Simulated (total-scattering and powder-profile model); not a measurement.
# K₅Sb₄: one structure, two pair distribution functions

K₅Sb₄ (space group P1, No. 1); a = 6.510 Å, b = 6.823 Å, c = 8.328 Å, α = 91.6°, β = 90.0° and γ = 96.0° (computed by DFT). Both functions were computed from this structure, cut at Q = 25 Å⁻¹.

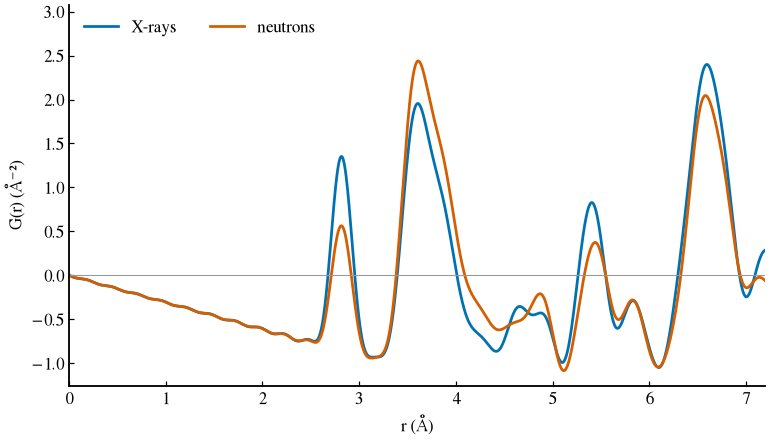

Every pair of atoms contributes at the same distance to both curves, but not with the same weight, since it counts by the product of what both atoms scatter. Sb–Sb pairs, nearest at 2.80 Å, have a weight of 2.36 with X-rays and 1.52 with neutrons (1 would be a pair of average scatterers). X-rays weigh atoms by their electrons (Sb 51 and K 19), neutrons by nuclear scattering lengths (Sb 5.6 fm and K 3.7 fm). Whether K₅Sb₄ takes this structure at room conditions isn't tested here.
